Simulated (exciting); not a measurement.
Consider Li3BrO, space group Pm-3m.

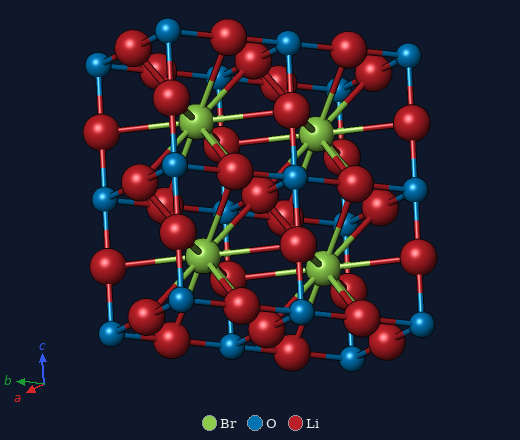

The structure (bromine green, oxygen blue, lithium red). 1×2×2 cells are drawn. Some periodic images of atoms are drawn too.

```xyz
5
Lattice="4.0560 0.0000 0.0000 0.0000 4.0560 0.0000 0.0000 0.0000 4.0560" Properties=species:S:1:pos:R:3 pbc="T T T"
Br    2.0280    2.0280    2.0280
O     0.0000    0.0000    0.0000
Li    0.0000    0.0000    2.0280
Li    0.0000    2.0280    0.0000
Li    2.0280    0.0000    0.0000
```

Absorber: atom 2, with 6 Li at 2.03 Å (octahedral, site symmetry m-3m). Method: exciting, all-electron LAPW+lo, LDA, exchange and screened direct term (singlet BSE), 4×4×4 shifted k points, 25 conduction bands, |G+q| up to 3 bohr⁻¹, full RPA screening with nempty = 50, Lorentzian half width 0.45 eV.

**Question.** Predict the O K near-edge structure at this level.

Bound core exciton? Undecided on this mesh: the first bright state (over 5 % of the brightest) lies at -0.30 eV from the Kohn–Sham onset and at -0.69 eV from the lowest bare transition of its own mesh; weaker or dark states reach down to -0.72 eV. Maxima (height): -0.1 eV (0.96), 1.7 eV (1.00), 8.8 eV (0.45) and 16.4 eV (0.16).

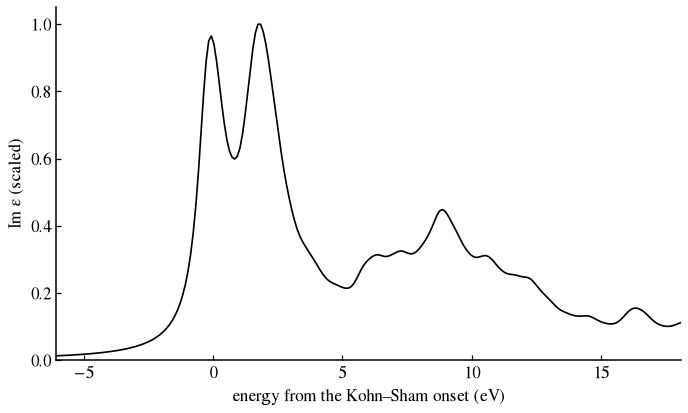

Energy from the Kohn–Sham onset, core level to the lowest empty state found on the meshes used; Im ε in relative units.

With 64 k points the binding energies are rough, and fine structure above the first lines is partly noise of the mesh. The kernel cutoff is low for a compact core orbital, so the effect of exchange is a lower bound. The zero comes from the unshifted 4×4×4 ground-state mesh; it is exact only where the band minimum lies on that mesh. The structure is a published determination, not relaxed.

Measured cost of this study's runs, whether or not they are used above (exciting, LDA, LAPW, Li3BrO, 5 atoms, k-mesh 4×4×4), all on 4 MPI ranks of Intel Xeon at 2.70GHz, shared host:

| run | empty bands | runs | wall time |
| --- | --- | --- | --- |
| SCF | – | 2 | 46 to 50 s each |
| core-level BSE | 25 | 1 | 17 min |

Each time is that of one step. Some steps read the files of earlier runs, which need not all be listed here.

[Banner, clock and machine lines of the logs are left out without a mark of their own.]

[Logs are printed without paths, hosts, clocks, repeated set-up lines and the standing remarks that a program may print on its own settings, such as how far it seeks lower states.]

[Hosts, paths, dates, database ids (printed as entryN), source tags and the programs' standing remarks are cut or masked in the printed files.]
